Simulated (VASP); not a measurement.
# Cs₂NaYF₅ (distorted or defective cell): what the fields show

```
CELL_PARAMETERS angstrom
0.00000 4.57287 4.57287
4.57287 0.00000 4.57287
4.57287 4.57287 0.00000
ATOMIC_POSITIONS crystal
F 0.76237 0.22488 0.25166
F 0.24786 0.76599 0.23340
F 0.23951 0.74772 0.77452
F 0.12320 0.28696 0.71244
F 0.75958 0.74653 0.25288
Y 0.99273 0.98558 0.01381
Cs 0.24932 0.24105 0.24675
Cs 0.73773 0.75265 0.75832
Na 0.49987 0.50859 0.49079
```

Not relaxed (largest force 0.7 eV/Å); computed pressure about 2 GPa in this cell.

Method: Kohn-Sham DFT of a periodic cell, PBE, VASP PAW PBE potentials, recommended in VASP.

Core electrons are frozen (PAW), and the valence fields are smoothed inside the atomic spheres.

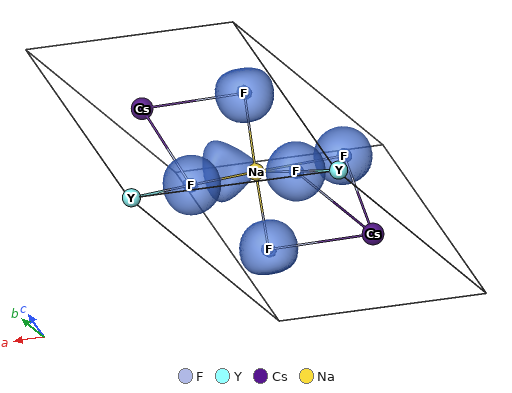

Figure 1. Isosurface of the ELF at 0.65 (blue), seen at an oblique angle. Only the valence region is drawn (cores and ρ < 0.01 e/Å³ removed). Sticks mark near contacts.

What do the ELF domains correspond to?

Answer. At this value the surface marks out five regions wrapped around F (the valence shell of each) and one pocket between the atoms, centred on no nucleus (multi-centre or interstitial), counted in one cell of 9 atoms. Regions shared between cells count once. Profiles from the grid: Y–F (2.12 Å): the ELF peaks at about 0.80 in the valence shell of F, 0.6 Å from its nucleus, and drops to about 0.15 between the two atoms; an ionic contact with no shared pair. Na–F (2.28 Å): the ELF is about 0.05 at the midpoint; a largely ionic contact.

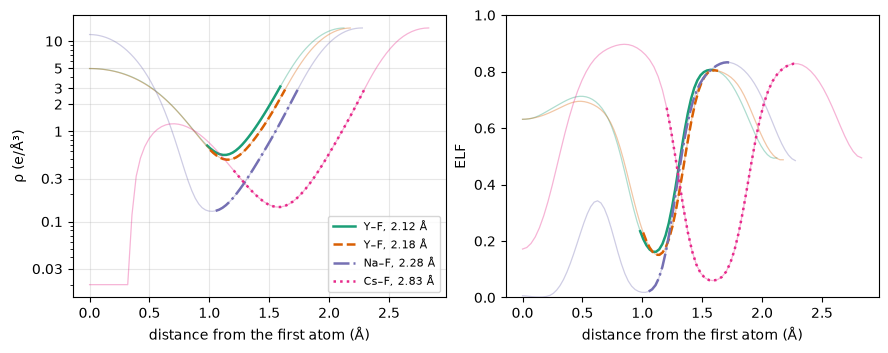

Figure 2. Valence charge density (pseudo) and ELF along straight lines between neighbouring atoms. Thin, pale parts lie inside the atomic spheres.

What kind of bonding do the profiles show?

Answer. Y–F (2.12 Å): ρ is about 0.58 e/Å³ halfway; the ELF peaks at about 0.80 in the valence shell of F, 0.6 Å from its nucleus, and drops to about 0.15 between the two atoms; a closed-shell, largely ionic contact.
Y–F (2.18 Å): ρ is about 0.51 e/Å³ halfway; the ELF peaks at about 0.80 in the valence shell of F, 0.6 Å from its nucleus, and drops to about 0.15 between the two atoms; an ionic contact with no shared pair.
Na–F (2.28 Å): ρ at the midpoint is about 0.15 e/Å³; the ELF is about 0.05 at the midpoint (a largely ionic contact).
Cs–F (2.83 Å): ρ is about 0.18 e/Å³ halfway, with its minimum of 0.15 e/Å³ about 1.6 Å from Cs; the ELF is about 0.15 at the midpoint and 0.05 at its lowest between the atoms: a largely ionic contact.

Run time: the PBE single point behind this (9 atoms in its input) took 5.9 min of wall time on one MPI rank of Intel Xeon Platinum 8259CL (Skylake/Cascade Lake). The command was `mpirun -np 1 vasp_std > vasp.out`. The host was shared with other jobs, which can slow a run.
